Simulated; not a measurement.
# Charge state −1 of V_Mg-F_O in MgO (Fm-3m)

Aim: the structure, spin and electronic states of V_Mg-F_O in MgO (Fm-3m) with charge −1. The model is a cell of 54 host atoms with 1 site emptied and F put on another atom's site.

Program: an electronic-structure code. Level of theory: plane-wave PAW DFT, r2SCAN; relaxation and single points of a defect supercell at fixed charge in a uniform background. Results are calculated unless marked as measured.

## Step 1: The structure

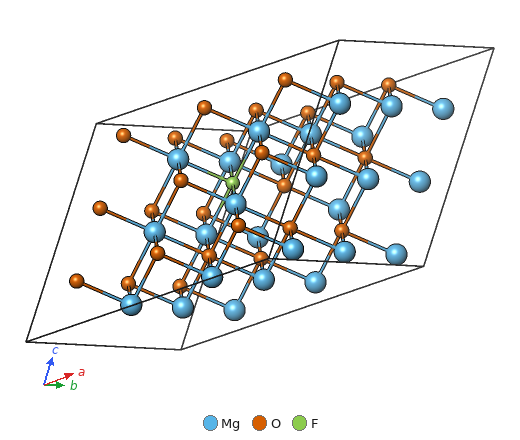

Start, viewed slightly off an axis; magnesium blue, oxygen orange, fluorine green.

The cell holds 53 atoms: 26 Mg, 26 O and 1 F. Its edges and angles: a = 8.925 Å, b = 8.925 Å, c = 8.925 Å, α = 60.0°, β = 60.0°, γ = 60.0°. It derives from MgO (space group Fm-3m). Nearest the centre at fractional (0.583, 0.583, 0.417): F28 at 1.05 Å, Mg33 at 2.35 Å, Mg45 at 2.35 Å, O32 at 2.35 Å, Mg35 at 2.35 Å, Mg47 at 2.35 Å, O44 at 2.35 Å, O34 at 2.35 Å. The cell carries charge −1.

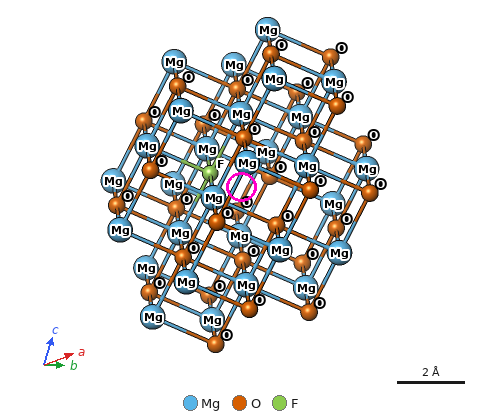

The atoms within 5 Å of the centre. A ring marks the centre wherever it is empty.

Structure file:

```xyz
53
Lattice="0.0000 6.3112 6.3112 6.3112 0.0000 6.3112 6.3112 6.3112 0.0000" Properties=species:S:1:pos:R:3 pbc="T T T"
Mg    0.0000    0.0000    0.0000
O     2.1037    2.1037    2.1037
Mg    2.1037    2.1037    0.0000
O     4.2075    4.2075    2.1037
Mg    4.2075    4.2075    0.0000
O     6.3112    6.3112    2.1037
Mg    2.1037    0.0000    2.1037
O     4.2075    2.1037    4.2075
Mg    4.2075    2.1037    2.1037
O     6.3112    4.2075    4.2075
Mg    6.3112    4.2075    2.1037
O     8.4150    6.3112    4.2075
Mg    4.2075    0.0000    4.2075
O     6.3112    2.1037    6.3112
Mg    6.3112    2.1037    4.2075
O     8.4150    4.2075    6.3112
Mg    8.4150    4.2075    4.2075
O    10.5187    6.3112    6.3112
Mg    0.0000    2.1037    2.1037
O     2.1037    4.2075    4.2075
Mg    2.1037    4.2075    2.1037
O     4.2075    6.3112    4.2075
Mg    4.2075    6.3112    2.1037
O     6.3112    8.4150    4.2075
Mg    2.1037    2.1037    4.2075
O     4.2075    4.2075    6.3112
Mg    4.2075    4.2075    4.2075
F     6.3112    6.3112    6.3112
Mg    6.3112    6.3112    4.2075
O     8.4150    8.4150    6.3112
Mg    4.2075    2.1037    6.3112
O     6.3112    4.2075    8.4150
Mg    6.3112    4.2075    6.3112
O     8.4150    6.3112    8.4150
Mg    8.4150    6.3112    6.3112
O    10.5187    8.4150    8.4150
Mg    0.0000    4.2075    4.2075
O     2.1037    6.3112    6.3112
Mg    2.1037    6.3112    4.2075
O     4.2075    8.4150    6.3112
Mg    4.2075    8.4150    4.2075
O     6.3112   10.5187    6.3112
Mg    2.1037    4.2075    6.3112
O     4.2075    6.3112    8.4150
Mg    4.2075    6.3112    6.3112
O     6.3112    8.4150    8.4150
Mg    6.3112    8.4150    6.3112
O     8.4150   10.5187    8.4150
Mg    4.2075    4.2075    8.4150
O     6.3112    6.3112   10.5187
O     8.4150    8.4150   10.5187
Mg    8.4150    8.4150    8.4150
O    10.5187   10.5187   10.5187
```

Screening for the image-charge correction: ε∞ = 3.24, ε0 = 10.37, from a response run on this crystal (DFPT, PBEsol) at that run's own cell.

The cell's shortest repeat is 8.9 Å.

## Step 2: Relaxing the atoms, r2SCAN

Random displacements of about 0.05 Å break the site symmetry at the start, so that the relaxation can reach a distorted minimum if there is one. Forces are taken at one point at (¼, ¼, ¼). The cell holds 1 electron more than the neutral one, with a uniform background that keeps it neutral on the whole.

Contents of qm1.relax/input.yaml:

```yaml
crystal:
  lattice:
    - [0.0, 2.10374764, 2.10374764]
    - [2.10374764, 0.0, 2.10374764]
    - [2.10374764, 2.10374764, 0.0]
  atoms:
    - { symbol: Mg, position: [0.0, 0.0, 0.0] }
    - { symbol: O, position: [0.5, 0.5, 0.5] }
  supercell: [3, 3, 3]
  defects: [{ vacancy: 50 }, { substitution: { at: 27, symbol: F } }]
total_charge: -1
basis:
  ecutwfc: 500
  xc_grid: 2
hamiltonian:
  xc: r2scan
  pseudopotentials: { kind: paw, paw: { folder: soft_1 } }
kpoints:
  mp_grid: { grid: [1, 1, 1], shift: [0.25, 0.25, 0.25] }
scf:
  occupations: { method: fixed }
  max_iter: 100
output:
  forces: true
  charged_corrections:
    epsilon: 3.24
    static_epsilon: 10.37
    defect_position: [0.583333, 0.583333, 0.416667]
relax:
  f_tol: 0.02
  max_steps: 80
  random_displacement: { amplitude: 0.05, seed: 8874 }
checkpoint:
  write: "../qm1.relax.run"
  compress: false
  write_wavefunctions: true
  write_every: 100000
```

The run is started by

```bash
$ dft run input.yaml --threads 8 --pin off --max-ram 15073MiB --backend cpu --events-out ev --progress --plain --runs-dir out
```

Numbers of over 12 decimals in the logs are rounded to 6 here.

The program printed:

```text
[... repeated set-up lines and file paths are left out, and long positions are rounded to six places ...]
Engine: dft, aarch64-unknown-linux-gnu
Pseudopotentials: kind: paw
Pseudopotential: Mg, paw, valence charge 10, recommended cutoff 500 eV (meta_gga), soft_1/Mg.paw
Pseudopotential: O, paw, valence charge 6, recommended cutoff 500 eV (meta_gga), soft_1/O.paw
Pseudopotential: F, paw, valence charge 7, recommended cutoff 500 eV (meta_gga), soft_1/F.paw
Functional definition: r2SCAN
  parameter k0 = 0.174
  parameter k1 = 0.065
  parameter a1 = 4.9479
  exchange = r2scan_x(k0 = k0, k1 = k1, a1 = a1)
  correlation = r2scan_c
Crystal: 53 atoms, lattice volume = 502.776 Å³
Basis set: ecut = 500 eV, 12675 PW (Γ), exchange–correlation on 144×144×144 points (8 copies of the dense FFT grid, shifted against one another)
Bands: 265, of which v1, the nominal top of the filled ones, is band 212 counted from 1 (211 counted from 0)
Symmetry: 1 space group operations
k-points: 1
Non-local potential: Mg, projectors of the file, l = 0: 3, l = 1: 2, l = 2: 1
Non-local potential: O, projectors of the file, l = 0: 2, l = 1: 2, l = 2: 1
Non-local potential: F, projectors of the file, l = 0: 2, l = 1: 2, l = 2: 1
PAW form: soft (Blöchl's): semilocal exchange-correlation on the pseudo side does not see the compensation charge
PAW frozen core: Mg, regenerated for the run's functional (the file was generated under x = pbe(κ = 0.804, μ = 0.219515), c = pbe(β = 0.066725))
PAW frozen core: O, regenerated for the run's functional (the file was generated under x = pbe(κ = 0.804, μ = 0.219515), c = pbe(β = 0.066725))
PAW frozen core: F, regenerated for the run's functional (the file was generated under x = pbe(κ = 0.804, μ = 0.219515), c = pbe(β = 0.066725))
PAW one-centre angular grid: Mg, 302 points (default); XC on 224 Gauss nodes
PAW one-centre angular grid: O, 302 points (default); XC on 160 Gauss nodes
PAW one-centre angular grid: F, 302 points (default); XC on 160 Gauss nodes
Initial density: superposition of atomic densities (chi_scale 0.1, normalization cell, long waves kept (reshape's long-wave potential 0.45 eV rms))
Initial wavefunctions: pseudopotential atomic-orbital guess
Functional: x = r2scan, c = r2scan; τ floored in thin density (d = 2e-4 eV/Å³)
SCF iter   1: F=—  HF=-65750.364941 eV  |F-HF|=—  |Δ(HF+E_count)|=         —  Δρ=1.04e-1  dr2=4.71e1  dr2_τ=2.55e0  ethr=3.10e-3  ⟨swp⟩=5.0  Hψ=769  notcnv=0  defer=51
preconditioner: auto → Resta (q_TF=auto, 2.652 Å⁻¹)  ε∞=3.0  [insulator: Δε(μ)=1.757 eV  Ē_g=17.037 eV  n_scr=168 (ndim 8)  ℏωp=24.3 eV  f_vac=0.002  ε∞_Penn≈3.0]
SCF iter   2: F=—  HF=-65750.358606 eV  |F-HF|=—  |Δ(HF+E_count)|=   6.34e-3  Δρ=4.89e-2  dr2=8.21e0  dr2_τ=7.14e-1  ethr=3.10e-3  ⟨swp⟩=4.0  Hψ=592  notcnv=0  defer=48
SCF iter   3: F=—  HF=-65751.770241 eV  |F-HF|=—  |Δ(HF+E_count)|=    1.41e0  Δρ=2.19e-2  dr2=2.23e0  dr2_τ=1.25e-1  ethr=1.94e-3  ⟨swp⟩=2.0  Hψ=394  notcnv=0  defer=50
SCF iter   4: F=—  HF=-65752.631266 eV  |F-HF|=—  |Δ(HF+E_count)|=   8.61e-1  Δρ=3.84e-3  dr2=8.67e-2  dr2_τ=4.65e-3  ethr=5.25e-4  ⟨swp⟩=4.0  Hψ=475  notcnv=0  defer=51
SCF iter   5: F=—  HF=-65752.648082 eV  |F-HF|=—  |Δ(HF+E_count)|=   1.68e-2  Δρ=1.26e-3  dr2=6.01e-3  dr2_τ=6.38e-4  ethr=2.04e-5  ⟨swp⟩=4.0  Hψ=474  notcnv=0  defer=51
SCF iter   6: F=—  HF=-65752.651195 eV  |F-HF|=—  |Δ(HF+E_count)|=   3.11e-3  Δρ=9.15e-4  dr2=2.91e-3  dr2_τ=3.61e-4  ethr=1.42e-6  ⟨swp⟩=2.0  Hψ=331  notcnv=0  defer=51
SCF iter   7: F=—  HF=-65752.650626 eV  |F-HF|=—  |Δ(HF+E_count)|=   5.69e-4  Δρ=1.04e-4  dr2=3.67e-5  dr2_τ=4.24e-6  ethr=6.86e-7  ⟨swp⟩=2.0  Hψ=330  notcnv=0  defer=51
SCF iter   8: F=-65752.650649 eV  HF=-65752.650649 eV  |F-HF|=7.84e-7  |Δ(HF+E_count)|=   2.31e-5  Δρ=2.84e-5  dr2=2.68e-6  dr2_τ=3.23e-7  ethr=2.36e-9  ⟨swp⟩=5.0  Hψ=829  notcnv=0
SCF 1 converged in 8 iterations: F = -65752.650649 eV  dr2 = 2.68e-6
  greatest PAW one-centre occupation: 1.000 electrons in one spin orbital (limit 2), on the Mg atom at site 42 (counted from 0), in its partial waves of l = 0
relax step   1: F+E_penalty+E_count = -65752.65064855 eV  Δ(F+E_penalty+E_count) = +0.000e0 eV  max|allowed force component| = 2.038e0 eV/Å  Δτ_max = 0.0000 Å  (8 SCF iters, dr2 threshold 1.00e-5 eV, accepted)
[... the SCF cycles and remarks between the steps are left out from here to the last step ...]
relax step   2: F+E_penalty+E_count = -65754.49596578 eV  Δ(F+E_penalty+E_count) = -1.845e0 eV  max|allowed force component| = 8.205e-1 eV/Å  Δτ_max = 0.1240 Å  (6 SCF iters, dr2 threshold 1.00e-4 eV, accepted)
relax step   3: F+E_penalty+E_count = -65754.72402972 eV  Δ(F+E_penalty+E_count) = -2.281e-1 eV  max|allowed force component| = 1.690e0 eV/Å  Δτ_max = 0.2000 Å  (6 SCF iters, dr2 threshold 4.21e-5 eV, accepted)
relax step   4: F+E_penalty+E_count = -65754.97812851 eV  Δ(F+E_penalty+E_count) = -2.541e-1 eV  max|allowed force component| = 5.146e-2 eV/Å  Δτ_max = 0.1937 Å  (6 SCF iters, dr2 threshold 1.00e-4 eV, accepted)
relax step   5: F+E_penalty+E_count = -65754.97812927 eV  Δ(F+E_penalty+E_count) = -7.623e-7 eV  max|allowed force component| = 5.152e-2 eV/Å  Δτ_max = 0.0000 Å  (4 SCF iters, accepted)
SCF iter   1: F=—  HF=-65754.977834 eV  |F-HF|=—  |Δ(HF+E_count)|=         —  Δρ=6.22e-4  dr2=1.08e-3  dr2_τ=6.33e-3  ethr=2.75e-6  ⟨swp⟩=5.0  Hψ=548  notcnv=0  defer=51
SCF iter   2: F=—  HF=-65754.978426 eV  |F-HF|=—  |Δ(HF+E_count)|=   5.92e-4  Δρ=3.02e-4  dr2=2.63e-4  dr2_τ=2.12e-5  ethr=2.55e-7  ⟨swp⟩=2.0  Hψ=493  notcnv=0  defer=51
SCF iter   3: F=—  HF=-65754.978460 eV  |F-HF|=—  |Δ(HF+E_count)|=   3.43e-5  Δρ=4.99e-5  dr2=8.19e-6  dr2_τ=1.27e-6  ethr=6.19e-8  ⟨swp⟩=2.0  Hψ=430  notcnv=0  defer=46
SCF iter   4: F=—  HF=-65754.979035 eV  |F-HF|=—  |Δ(HF+E_count)|=   5.74e-4  Δρ=1.79e-5  dr2=9.67e-7  dr2_τ=1.42e-7  ethr=1.93e-9  ⟨swp⟩=3.0  Hψ=434  notcnv=0  defer=44
SCF iter   5: F=—  HF=-65754.979035 eV  |F-HF|=—  |Δ(HF+E_count)|=   1.51e-7  Δρ=6.64e-6  dr2=1.25e-7  dr2_τ=1.71e-8  ethr=2.28e-10  ⟨swp⟩=2.0  Hψ=403  notcnv=0  defer=44
SCF iter   6: F=-65754.979035 eV  HF=-65754.979035 eV  |F-HF|=3.01e-9  |Δ(HF+E_count)|=   3.21e-8  Δρ=1.49e-6  dr2=7.81e-9  dr2_τ=5.53e-10  ethr=2.36e-11  ⟨swp⟩=4.0  Hψ=772  notcnv=0
SCF 6 converged in 6 iterations: F = -65754.979035 eV  dr2 = 7.81e-9
relax step   6: F+E_penalty+E_count = -65754.97903484 eV  Δ(F+E_penalty+E_count) = -9.056e-4 eV  max|allowed force component| = 8.895e-3 eV/Å  Δτ_max = 0.0089 Å  (6 SCF iters, accepted)
NSCF: frozen V_eff on 1 k-points
the band table was solved once a step of the walk had ended and its energy, with any forces and stress, was formed, with the checks that follow a solve (1114 applications of the Hamiltonian). They found nothing against the state; [...]
iter 1 solved again at ethr=1.84e-12 eV; its pass at ethr=3.10e-3 eV (dr2=7.82e-9 eV) is discarded
SCF iter   1: F=—  HF=-65754.979035 eV  |F-HF|=—  |Δ(HF+E_count)|=         —  Δρ=1.49e-6  dr2=7.81e-9  dr2_τ=5.53e-10  ethr=1.84e-12  ⟨swp⟩=2.0  Hψ=800  notcnv=0
SCF iter   2: F=-65754.979035 eV  HF=-65754.979035 eV  |F-HF|=1.51e-9  |Δ(HF+E_count)|=   2.33e-9  Δρ=8.54e-7  dr2=2.87e-9  dr2_τ=1.93e-10  ethr=1.84e-12  ⟨swp⟩=3.0  Hψ=482  notcnv=0
SCF 7 converged in 2 iterations: F = -65754.979035 eV  dr2 = 2.87e-9
NSCF: frozen V_eff on 1 k-points
the band table was solved once a step of the walk had ended and its energy, with any forces and stress, was formed, with the checks that follow a solve (791 applications of the Hamiltonian). They found nothing against the state; [...]
SCF converged after 2 iterations
Free energy (F): -65754.979035 eV
Harris-Foulkes:  -65754.979035 eV  (|F-HF|=1.51e-9)
Internal energy: -65754.979035 eV  (E = F + TS)
E sigma→0 (E₀):  -65754.979035 eV
Fermi energy:    7.543656 eV
--- Per-component energies (eV) ---
  E_band       = -8301.772966
  E_kinetic    = 6571.537094
  E_local      = -45703.711652  (includes V_loc(G=0)·N_el)
  E_nonlocal   = 6502.978821
  E_hartree    = 15330.226961
  E_xc         = -2651.036254
  E_vxc        = -3821.107038  (∫ρ·V_xc dr)
  E_paw        = -12407.789269  (= ΣΔE_a)
  E_vpaw       = -2757.213153  (= ΣTr[D̂ρ^β])
  E_aug_tail   = 0.007309  (compensation charges beyond the density's cutoff)
  E_vtau       = 245.280817  (kinetic-family band-sum trace: ∫τ·v_τ [+ j·A + Jᵃ·Aᵃ] dr)
  E_ewald      = -33395.648773
  E_core_change = -1.543271  (= ΣΔE_core)
  E_smearing   = -0.000000  (= −TS)
  E_closure    = 0.000000  (closes the sum)
  E_deformation_potential = -17.838245  (in the stress; not in F)
  Σ components = -65754.979035   (vs F -65754.979035, Δ=0.00e0)
--- Forces (eV/Å), atoms counted from 1 ---
  atom   1  Mg    -0.00017749    -0.00018053     0.00079015
  atom   2  O     -0.00018551    -0.00020352    -0.00073906
  [... 25 atoms left out ...]
  atom  28  F     -0.00070038     0.00115971     0.00419507
  atom  29  Mg    -0.00066765    -0.00035464     0.00144401
  [... 2 atoms left out ...]
  atom  32  O      0.00072466    -0.00372683    -0.00440433
  atom  33  Mg    -0.00038900    -0.00119327    -0.00062755
  atom  34  O      0.00390098    -0.00047632    -0.00551767
  atom  35  Mg     0.00001110    -0.00025964    -0.00061731
  [... 8 atoms left out ...]
  atom  44  O     -0.00268073     0.00097959    -0.00620783
  atom  45  Mg    -0.00098886    -0.00040783    -0.00091137
  atom  46  O     -0.00116116     0.00297880    -0.00946854
  atom  47  Mg     0.00001166     0.00011574     0.00013055
  [... 6 atoms left out ...]
  max |Σ_I F_I| component: 3.00e-2 eV/Å
--- Charged-cell corrections in eV (Makov–Payne, q = -1.000 e, ε = 10.370) ---
  F (periodic)     = -65754.979035  (uncorrected; the corrections below are reported, never added to it)
  E_corr1          = +0.252188  (monopole, q²α_M/2εL)
  F Makov-Payne    = -65754.726847  (F + E_corr1; no measured alignment; for a localised charge, not one spread in a band: unchecked)
  no potential alignment in this run, which stands beside a crystal: run the host's input off dft write-host-input, and read the two finished runs by dft place-levels (neither reads a slab, a wire or a sheet, whose cell leaves a vacuum)
--- Band table (eV) ---
  k-point 0: bands = ["-67.9365", "-67.9355", "-67.9352", "-67.9344", [... 257 left out ...] "20.9065", "20.9398", "21.0204", "21.0819"]
--- Relaxed structure (6 steps of the walk, 6 accepted, 0 SCFs on fresh bases) ---
  F+E_penalty+E_count = -65754.97903484 eV   max|allowed force component| = 8.895e-3 eV/Å
  atoms:
    - { symbol: Mg, position: [-0.001234, -0.000932, 0.000697] }
    - { symbol: O, position: [0.165858, 0.166147, 0.166693] }
    [... 25 atoms left out ...]
    - { symbol: F, position: [0.490992, 0.491330, 0.508401] }
    - { symbol: Mg, position: [0.327406, 0.327702, 0.672007] }
    [... 2 atoms left out ...]
    - { symbol: O, position: [0.488044, 0.841500, 0.158160] }
    - { symbol: Mg, position: [0.330560, 0.675751, 0.323996] }
    - { symbol: O, position: [0.488141, 0.841666, 0.511440] }
    - { symbol: Mg, position: [0.330644, 0.675812, 0.668860] }
    [... 8 atoms left out ...]
    - { symbol: O, position: [0.841233, 0.488338, 0.158140] }
    - { symbol: Mg, position: [0.675458, 0.330869, 0.323984] }
    - { symbol: O, position: [0.841406, 0.488450, 0.511429] }
    - { symbol: Mg, position: [0.675513, 0.330945, 0.668860] }
    [... 6 atoms left out ...]
```

Wall time 43 s (8 threads of Arm Neoverse V1, shared host); peak memory 1.6 GiB.

Relaxation path:

```
step  energy less that of the first step (eV)  largest force component (eV/Å)
   1                                   0.0000                          2.0377
   2                                  -1.8453                          0.8205
   3                                  -2.0734                          1.6896
   4                                  -2.3275                          0.0515
   5                                  -2.3275                          0.0515
   6                                  -2.3284                          0.0089
```

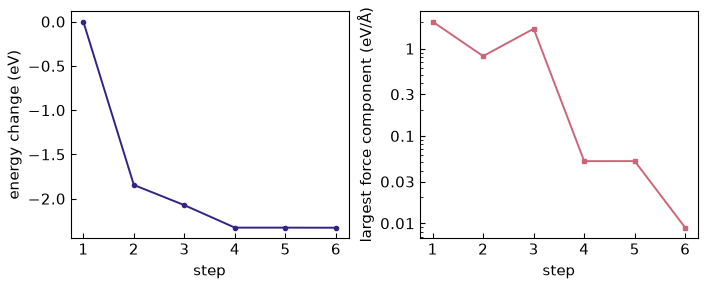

Energy and largest force along the relaxation.

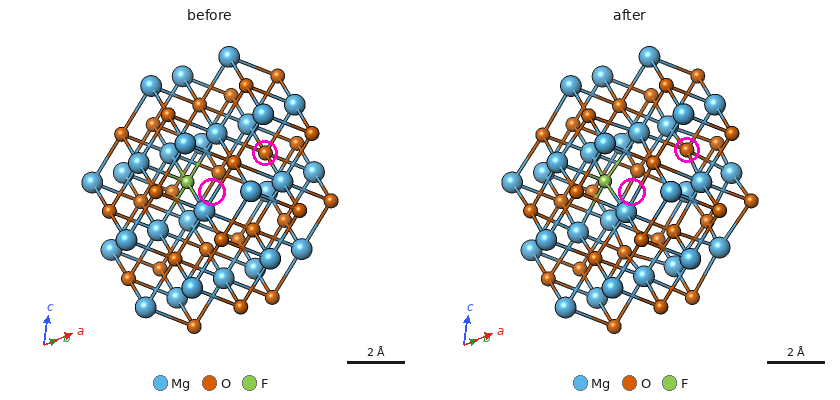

Before and after: the atoms that start within 5 Å of the centre. O46, which moves most, is ringed if it is among them. A ring with no atom in it marks the empty centre.

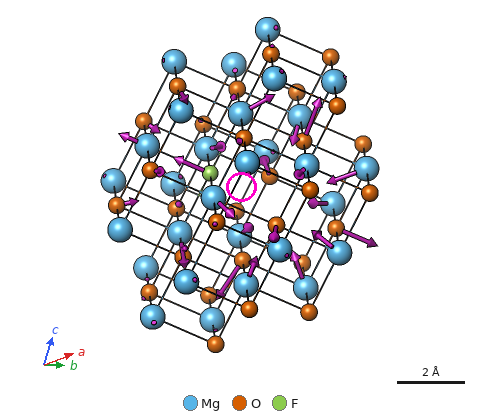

Displacements in the relaxation from the typed sites near the centre, exaggerated, the mean shift taken out; the longest in the cell stands for 0.13 Å. A ring marks the centre wherever it is empty.

The atoms that moved most (Å, from the sites as typed, ahead of the random displacement, the mean shift of all atoms taken out):

```
atom      dx      dy      dz  length
 O46   0.001   0.126  -0.013   0.127
 O34   0.126   0.001  -0.013   0.127
 O44  -0.126  -0.001  -0.015   0.127
 O32  -0.001  -0.126  -0.015   0.127
 O50   0.001   0.001   0.116   0.116
 F28   0.000   0.000  -0.103   0.103
Mg15   0.000  -0.069  -0.067   0.097
Mg39  -0.069   0.000  -0.067   0.096
```

The largest force component ends at 0.0089 eV/Å, within the tolerance of 0.02 eV/Å. The energy fell by 2.33 eV, counted from the randomly displaced start.

Neighbours of the ideal centre at the end:

```
atom  distance (Å)
 F28         1.163
Mg47         2.397
Mg35         2.399
Mg45         2.402
Mg33         2.404
 O46         2.453
 O34         2.455
 O44         2.457
 O32         2.458
```

[end of part 1 of 2]

[Logs are printed without paths, hosts, clocks, repeated set-up lines and the standing remarks that a program may print on its own settings, such as how far it seeks lower states.]

[Hosts, paths, dates, database ids (printed as entryN), source tags and the programs' standing remarks are cut or masked in the printed files.]

[A defect's name tells the site on which it was built; relaxed atoms can leave that site.]

[For some hosts the program warned that the k-mesh of the response run may be too coarse for force constants and the static dielectric constant; such warnings are not shown here.]
